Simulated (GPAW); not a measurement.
**Si K ELNES/XANES of Si on a C site in LaC2 from DFT**

What would an atomic-resolution core-loss or X-ray measurement see at and around this defect? System: Si on a C site in LaC2.

Method: X-ray absorption from dipole matrix elements to empty bands, plane-wave PAW PBE, without spin-orbit coupling, in GPAW 26.7.0.

## 1. Starting point

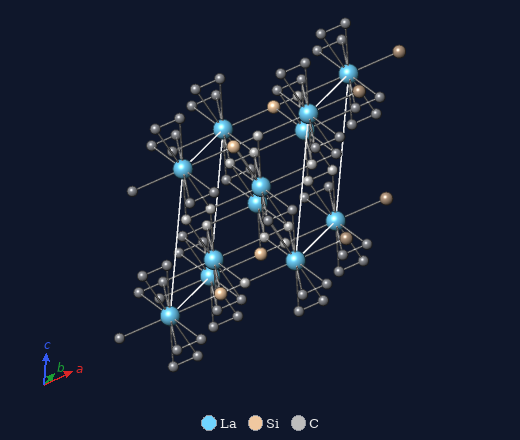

Start, viewed slightly off an axis; lanthanum blue, silicon light orange, carbon light grey. Some periodic images of atoms are drawn too.

The cell holds 15 atoms: 5 La, 1 Si and 9 C. Cell: a = 6.572 Å, b = 7.035 Å, c = 7.035 Å, α = 77.4°, β = 62.2°, γ = 62.2°. It derives from LaC2. Si on a C site, neutral, in a 15-site supercell of LaC2.

As a file:

```
La Si C
1.0
     0.00000    0.00000   -6.57200
     1.96700    5.90100   -3.28600
     5.90100   -1.96700   -3.28600
La Si C
5 1 9
Direct
  0.00000 0.00000 0.00000
  0.20000 0.40000 0.20000
  0.60000 0.20000 0.60000
  0.40000 0.80000 0.40000
  0.80000 0.60000 0.80000
  0.40300 0.00000 0.00000
  0.60300 0.40000 0.20000
  0.00300 0.20000 0.60000
  0.80300 0.80000 0.40000
  0.20300 0.60000 0.80000
  0.59700 0.00000 0.00000
  0.79700 0.40000 0.20000
  0.19700 0.20000 0.60000
  0.99700 0.80000 0.40000
  0.39700 0.60000 0.80000
```

## 2. Relaxation

The cell was built by hand, so its atoms are relaxed first: near-edge features follow bond lengths closely.

Contents of relax.py:

```python
import numpy as np
from ase import Atoms
from ase.parallel import parprint, paropen
from gpaw import GPAW, PW, FermiDirac, Mixer, MixerDif, setup_paths
from ase.optimize import BFGS

atoms = Atoms('La5SiC9',
    cell=[[0, 0, -6.572],
     [1.967, 5.901, -3.286],
     [5.901, -1.967, -3.286]],
    scaled_positions=[[0, 0, 0],
     [0.2, 0.4, 0.2],
     [0.6, 0.2, 0.6],
     [0.4, 0.8, 0.4],
     [0.8, 0.6, 0.8],
     [0.403, 0, 0],
     [0.603, 0.4, 0.2],
     [0.003, 0.2, 0.6],
     [0.803, 0.8, 0.4],
     [0.203, 0.6, 0.8],
     [0.597, 0, 0],
     [0.797, 0.4, 0.2],
     [0.197, 0.2, 0.6],
     [0.997, 0.8, 0.4],
     [0.397, 0.6, 0.8]],
    pbc=True)
atoms.calc = GPAW(legacy_gpaw=True, mode=PW(400, force_complex_dtype=True), xc='PBE', setups={},
    kpts={'size': (3, 3, 3), 'gamma': True}, occupations=FermiDirac(0.08),
    charge=0, mixer=Mixer(0.1, 5, 50), maxiter=150,
    convergence={'density': 0.0001, 'eigenstates': 1e-6}, txt='relax.txt')
steps = []
opt = BFGS(atoms, logfile='-')
opt.attach(lambda: steps.append([atoms.get_potential_energy(), float(np.linalg.norm(atoms.get_forces(), axis=1).max())]))
done = opt.run(fmax=0.06, steps=35)
out = dict(done=bool(done), steps=steps, frac=atoms.get_scaled_positions().tolist())
import json
with paropen('out.json', 'w') as f:
    json.dump(out, f)
```

Launch:

```sh
> OMP_NUM_THREADS=1 mpirun -n 4 gpaw python relax.py
```

Numbers of over 12 decimals in the logs are rounded to 6 here.

Log:

```text
Input parameters:
  convergence: {density: 0.0001,
                eigenstates: 1e-06}
  kpts: {gamma: True,
         size: (3, 3, 3)}
  maxiter: 150
  mixer: {backend: pulay,
          beta: 0.1,
          method: separate,
          nmaxold: 5,
          weight: 50}
  mode: {ecut: 400.0,
         force_complex_dtype: True,
         name: pw}
  occupations: {fixmagmom: False,
                name: fermi-dirac,
[...]
<dir> UserWarning: Using symmetrized grid: (35,35,35).

  warnings.warn('Using symmetrized grid: ({},{},{}).\n'.format(*N_c))
      Step     Time          Energy          fmax
BFGS:    0 01:24:38     -104.689772       43.681257
BFGS:    1 01:24:53     -111.326179        4.287574
BFGS:    2 01:25:04     -111.589502        2.496018
BFGS:    3 01:25:15     -111.733067        0.833194
[...]
BFGS:   17 01:27:24     -112.075326        0.118494
BFGS:   18 01:27:30     -112.075937        0.052861
[key lines of the parts left out:]
Converged after 10 iterations.
Dipole moment: (-0.000000, 0.000000, -13.423121) |e|*Ang
Free energy:   -112.075937
Fermi level: 9.35052
```

Elapsed: 3.2 min, on 4 MPI ranks of Intel Xeon 6975P-C (Granite Rapids), shared host; peak memory 0.27 GiB.

In 18 steps the energy fell by 7383 meV (energies extrapolated to zero smearing) and the largest force to 0.053 eV/Å. Atom 6 (Si; the text counts from 1, the script from 0) is among those that moved most, by 0.50 Å.

## 3. Ground state of the crystal

A plain self-consistent run shows whether there is a gap, which decides the set-up of the core-hole run.

Contents of scf.py:

```python
import numpy as np
from ase import Atoms
from ase.parallel import parprint, paropen
from gpaw import GPAW, PW, FermiDirac, Mixer, MixerDif, setup_paths
from gpaw.test import gen
setup_paths.insert(0, '.')
gen('Si', name='nch1s', xcname='PBE', corehole=(1, 0, 0), write_xml=True)
from gpaw.mpi import world
world.barrier()

atoms = Atoms('La5SiC9',
    cell=[[0, 0, -6.572],
     [1.967, 5.901, -3.286],
     [5.901, -1.967, -3.286]],
    scaled_positions=[[0.930495, 0, 0],
     [0.2129057, 0.4038899, 0.2002519],
     [0.6167956, 0.2002519, 0.5961101],
     [0.4131577, 0.7997481, 0.4038899],
     [0.8170476, 0.5961101, 0.7997481],
     [0.3266518, 0, 0],
     [0.6150781, 0.4002954, 0.1972178],
     [0.0153734, 0.1972178, 0.5997046],
     [0.8122958, 0.8027822, 0.4002954],
     [0.2125912, 0.5997046, 0.8027822],
     [0.5863031, 0, 0],
     [0.8091423, 0.4023146, 0.2006801],
     [0.2114568, 0.2006801, 0.5976854],
     [0.0098223, 0.7993199, 0.4023146],
     [0.4121369, 0.5976854, 0.7993199]],
    pbc=True)
atoms.calc = calc = GPAW(legacy_gpaw=True, mode=PW(400, force_complex_dtype=True), xc='PBE', setups={5: 'nch1s'},
    kpts={'size': (4, 4, 4), 'gamma': True}, occupations=FermiDirac(0.05),
    charge=0, mixer=Mixer(0.1, 5, 50), maxiter=150,
    convergence={'density': 0.0001, 'eigenstates': 1e-6}, txt='scf.txt')
energy = atoms.get_potential_energy() + calc.get_reference_energy()
ef = calc.get_fermi_level()
out = dict(energy=energy, fermi=ef, forces=atoms.get_forces().tolist())
parprint(f'all-electron energy {energy:.4f} eV, Fermi level {ef:.4f} eV')
ev = np.array([[calc.get_eigenvalues(k, s) for k in range(len(calc.get_ibz_k_points()))] for s in range(calc.get_number_of_spins())])
out['homo'], out['lumo'], out['counts'] = ev[ev < ef].max(), ev[ev > ef].min(), sorted(set((ev < ef).sum((0, 2)).tolist()))
out['filled'] = (ev[:, 0] < ef).sum(1).tolist()
import json
with paropen('out.json', 'w') as f:
    json.dump(out, f)
```

Launch:

```sh
> OMP_NUM_THREADS=1 mpirun -n 4 gpaw python scf.py
```

Log:

```text
Input parameters:
  convergence: {density: 0.0001,
                eigenstates: 1e-06}
  kpts: {gamma: True,
         size: (4, 4, 4)}
  maxiter: 150
  mixer: {backend: pulay,
          beta: 0.1,
          method: separate,
          nmaxold: 5,
          weight: 50}
  mode: {ecut: 400.0,
         force_complex_dtype: True,
         name: pw}
  occupations: {fixmagmom: False,
                name: fermi-dirac,
                width: 0.05}
  setups: {5: nch1s}
  xc: PBE

Initialize ...

[... PAW data sets ...]

Reference energy: -1172700.611139  # eV

Spin-paired calculation

[... convergence settings ...]
Symmetries present (total): 1
  [... symmetry matrices ...]

64 k-points: 4 x 4 x 4 Monkhorst-Pack grid + [1/8,1/8,1/8]
36 k-points in the irreducible part of the Brillouin zone
       k-points in crystal coordinates                weights
   0:     0.00000000    0.00000000    0.00000000          1/64
   1:     0.00000000    0.00000000    0.25000000          2/64
   2:     0.00000000    0.00000000    0.50000000          1/64
   3:     0.00000000    0.25000000   -0.25000000          2/64
   4:     0.00000000    0.25000000    0.00000000          2/64
   5:     0.00000000    0.25000000    0.25000000          2/64
   6:     0.00000000    0.25000000    0.50000000          2/64
   7:     0.00000000    0.50000000    0.00000000          1/64
   8:     0.00000000    0.50000000    0.25000000          2/64
   9:     0.00000000    0.50000000    0.50000000          1/64
          ...
  35:     0.50000000    0.50000000    0.50000000          1/64

Wave functions: Plane wave expansion
  Cutoff energy: 400.000 eV
  Number of coefficients (min, max): 4600, 4643
  Pulay-stress correction: 0.000000 eV/Ang^3 (de/decut=0.000000)
  Using FFTW library
  Wavefunction extrapolation:
    Improved wavefunction reuse through dual PAW basis

Occupation numbers: Fermi-Dirac:
  width: 0.0500  # eV

Eigensolver
   Davidson(niter=2)

Densities:
  Coarse grid: 32*35*35 grid
  Fine grid: 64*70*70 grid
  Total Charge: 0.000000

Density mixing:
  Method: separate
  Backend: pulay
  Linear mixing parameter: 0.1
  old densities: 5
  Width of damping distribution: 1.1
  Damping of long wavelength oscillations: 50

[... Hamiltonian set-up ...]
Number of atoms: 15
Number of atomic orbitals: 140
Number of bands in calculation: 61
Number of valence electrons: 95
Bands to converge: occupied

... initialized

Initializing position-dependent things.

Density initialized from atomic densities
Creating initial wave functions:
  61 bands from LCAO basis set

       Si          C
             La  C
       C
                 C
             C     La  C
       La
             C   La    C
                   C

                       La

Atomic positions and initial magnetic moments

Positions:
   0 La     0.000000    0.000000   -6.115213    ( 0.0000,  0.0000,  0.0000)
   1 La     1.976138    1.989459   -3.384426    ( 0.0000,  0.0000,  0.0000)
   2 La     3.911541    0.009138   -6.670426    ( 0.0000,  0.0000,  0.0000)
   3 La     3.956459    3.924862   -6.670427    ( 0.0000,  0.0000,  0.0000)
   4 La     5.891862    1.944541   -9.956427    ( 0.0000,  0.0000,  0.0000)
   5 Si     0.000000    0.000000   -2.146756    ( 0.0000,  0.0000,  0.0000)
   6 C      1.951163    1.974216   -6.005722    ( 0.0000,  0.0000,  0.0000)
[...]
12 C      3.921679    0.008566   -4.013123    ( 0.0000,  0.0000,  0.0000)
  13 C      3.946321    3.925434   -4.013123    ( 0.0000,  0.0000,  0.0000)
  14 C      5.892434    1.954679   -7.299123    ( 0.0000,  0.0000,  0.0000)

Unit cell:
           periodic     x           y           z      points  spacing
  1. axis:    yes    0.000000    0.000000   -6.572000    32     0.1645
  2. axis:    yes    1.967000    5.901000   -3.286000    35     0.1777
  3. axis:    yes    5.901000   -1.967000   -3.286000    35     0.1777

  Lengths:   6.572000   7.034820   7.034820
  Angles:   77.397421  62.153455  62.153455

Effective grid spacing dv^(1/3) = 0.1865

iter:   1  -122.505146
iter:   2  -117.749525   +0.21  -0.87
iter:   3  -111.531775   +0.76  -0.96
iter:   4  -111.818689   -0.12  -1.40
iter:   5  -112.027856   -0.47  -1.39
iter:   6  -112.294286   -0.00  -1.45
iter:   7  -111.999335   -0.79  -1.69
iter:   8  -111.968897   -0.61  -1.87
iter:   9  -111.927261   -1.30  -1.99
iter:  10  -111.909931   -1.95  -2.16
iter:  11  -111.903585c  -1.67  -2.38
iter:  12  -111.901187c  -2.49  -2.53
iter:  13  -111.900326c  -2.78  -2.80
iter:  14  -111.900483c  -3.29  -3.09
iter:  15  -111.900692c  -3.52  -3.16
iter:  16  -111.900623c  -3.71  -3.28
iter:  17  -111.900697c  -3.95  -3.41
iter:  18  -111.900655c  -4.31  -3.57
iter:  19  -111.900669c  -4.40  -3.80
iter:  20  -111.900686c  -4.78  -3.94
iter:  21  -111.900693c  -5.02  -4.10c
iter:  22  -111.900694c  -5.25  -4.19c
iter:  23  -111.900700c  -5.45  -4.32c
iter:  24  -111.900699c  -5.65  -4.44c
iter:  25  -111.900698c  -5.78  -4.63c
iter:  26  -111.900699c  -6.04c -4.87c

Converged after 26 iterations.

Dipole moment: (0.000002, 0.000000, -13.415675) |e|*Ang

Energy contributions relative to reference atoms: (reference = -1172700.611139)

Kinetic:       +169.149830
Potential:     -152.524711
External:        +0.000000
XC:            -125.219931
Entropy (-ST):   -0.041895
Local:           -3.284939
SIC:             +0.000000
--------------------------
Free energy:   -111.921646
Extrapolated:  -111.900699

Showing only first 2 kpts
 Kpt  Band  Eigenvalues  Occupancy
  0    45      8.94569    1.99993
  0    46      8.94570    1.99993
  0    47      9.09784    1.99856
  0    48      9.29531    1.92813

  1    45      7.76858    2.00000
  1    46      8.70684    2.00000
  1    47      9.03861    1.99956
  1    48      9.55432    0.26233

Fermi level: 9.45979

No gap
No difference between direct/indirect transitions

Forces in eV/Ang:
  0 La    0.00000   -0.00001    0.00425
  1 La    0.02826    0.00841    0.03407
  2 La   -0.00843    0.02827    0.03406
  3 La    0.00842   -0.02827    0.03407
  4 La   -0.02828   -0.00841    0.03406
  5 Si    0.00002    0.00000   -0.05394
  6 C     0.01303    0.01167   -0.04552
[...]
12 C    -0.00653    0.00539    0.01313
 13 C     0.00655   -0.00537    0.01309
 14 C    -0.00526   -0.00641    0.01342
Scalar-relativistic atomic PBE calculation for Si (Silicon, Z=14)
Core hole in 1s state (1s occupation: 2.0)
450 radial gridpoints.
|------------------------------------------------|
|------------------------------------------------|
[... the atom generator's iteration count ...]

Energy contributions:
-------------------------
Kinetic:     +290.505138
XC:           -20.648327
Potential:   -559.674629
-------------------------
Total:       -289.817817

state      eigenvalue         ekin         rmax
-----------------------------------------------
1s^2.0 :   -65.623113    92.786473        0.073
2s^2.0 :    -5.126087    13.134468        0.455
2p^6.0 :    -3.511732    12.248328        0.388
3s^2.0 :    -0.397334     1.579131        1.789
3p^2.0 :    -0.149969     1.007513        2.155
-----------------------------------------------
(units: Bohr and Hartree)

Generating PAW setup
Kinetic energy of the core from tauc = 285.948705
Cutoffs:
rc(s)=2.000
rc(p)=2.000
rc(d)=2.000
rc(vbar)=1.800
rc(comp)=2.000
rc(nct)=2.000

Kinetic energy of the core states: 285.331851
Charge: 0.0
Core electrons: 10.0
Valence electrons: 4.0
Pseudo-core charge: 0.181389
Shape function alpha=2.500
Pseudo-electron charge 4.411452
state    eigenvalue         norm
--------------------------------
3s(2) :    -0.397334     1.109262
*s    :     0.602666
3p(2) :    -0.149969     1.005769
*p    :     0.850031
*d    :     0.000000
--------------------------------

Diagonalizing with gridspacing h=0.050

state   all-electron     PAW
-------------------------------
3s:      -0.397334    -0.397486
3p:      -0.149969    -0.150100
*d:                    0.031888
*f:                    0.068154
-------------------------------
all-electron energy -1172812.5118 eV, Fermi level 9.4598 eV
```

Elapsed: 74 s, on 4 MPI ranks; peak memory 0.4 GiB.

The mesh shows no gap, so the system is treated as a metal and the core electron is put at the Fermi level (neutral cell).

## 4. Cell without a hole, the energy reference

The photon energy needs a difference of total energies, so the cell and mesh of the coming hole run are first run without a hole.

scf.py: that of step 3 with these lines changed.

```diff
@@ -31,3 +31,3 @@
 atoms.calc = calc = GPAW(legacy_gpaw=True, mode=PW(400, force_complex_dtype=True), xc='PBE', setups={5: 'nch1s'},
-    kpts={'size': (4, 4, 4), 'gamma': True}, occupations=FermiDirac(0.05),
+    kpts={'size': (3, 3, 3), 'gamma': True}, occupations=FermiDirac(0.1),
     charge=0, mixer=Mixer(0.1, 5, 50), maxiter=150,
```

Log:

```text
Input parameters:
  convergence: {density: 0.0001,
                eigenstates: 1e-06}
  kpts: {gamma: True,
         size: (3, 3, 3)}
  maxiter: 150
  mixer: {backend: pulay,
          beta: 0.1,
          method: separate,
          nmaxold: 5,
          weight: 50}
  mode: {ecut: 400.0,
         force_complex_dtype: True,
         name: pw}
  occupations: {fixmagmom: False,
                name: fermi-dirac,
[...]
3s(2) :    -0.397334     1.109262
*s    :     0.602666
3p(2) :    -0.149969     1.005769
*p    :     0.850031
*d    :     0.000000
--------------------------------

Diagonalizing with gridspacing h=0.050

state   all-electron     PAW
-------------------------------
3s:      -0.397334    -0.397486
3p:      -0.149969    -0.150100
*d:                    0.031888
*f:                    0.068154
-------------------------------
all-electron energy -1172812.6430 eV, Fermi level 9.3538 eV
[key lines of the parts left out:]
Converged after 26 iterations.
Dipole moment: (0.000003, 0.000001, -13.422094) |e|*Ang
Free energy:   -112.099380
Fermi level: 9.35380
```

Elapsed: 38 s, on 4 MPI ranks; peak memory 0.34 GiB; 2.5 min of CPU time.

Reference energy: -1172812.643 eV with the cores included.

[end of part 1 of 3]

[Banner, clock and machine lines of the logs are left out without a mark of their own.]

[Logs are printed without paths, hosts, clocks, repeated set-up lines and the standing remarks that a program may print on its own settings, such as how far it seeks lower states.]

[Hosts, paths, dates, database ids (printed as entryN), source tags and the programs' standing remarks are cut or masked in the printed files.]

[Lists of maxima count a maximum above −3 eV only where it reaches 4 % of the highest in the window and stands out from its surroundings by 2 % of it (1.5 % where it reaches 55 %); shoulders and weaker maxima are passed over, and of the rest the first, up to two pre-edge ones and the few strongest are named.]
